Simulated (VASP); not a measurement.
# MnF₂: zone-centre modes as displacements

MnF₂ (space group P4₂/mnm, No. 136); a = 4.859 Å and c = 3.299 Å. The arrows show how the atoms move in three of the vibrations at the zone centre; half a period later all arrows turn round. Modes computed with PBEsol+D3(BJ)+U in VASP (4 × 4 × 6 k-points), at the computed lattice constants.

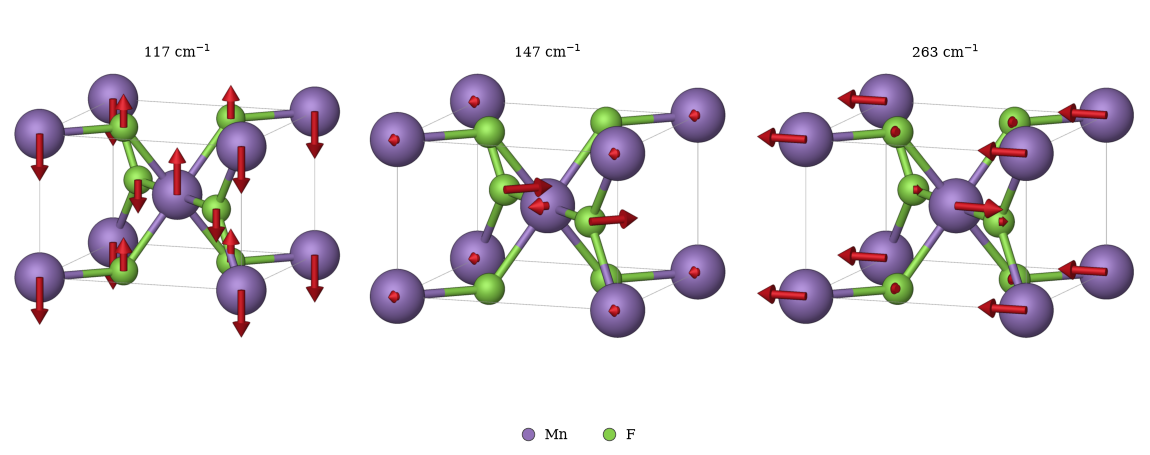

- The mode at 117 cm⁻¹: Mn has 74 % of the kinetic energy.
- The mode at 147 cm⁻¹ is twofold, so the motion can also point elsewhere; in it F has 75 % of the kinetic energy.
- The mode at 263 cm⁻¹ is twofold, so the motion can also point elsewhere; in it Mn has 98 % of the kinetic energy.

The run is spin-polarised.

Measured cost: 93 s on 8 MPI ranks of Intel Xeon 6975P-C (Granite Rapids), shared host (VASP, finite displacements, PBEsol+U+D3(BJ), spin-polarised, MnF2, 6 atoms, k-mesh 4×4×6, cutoff 520 eV).
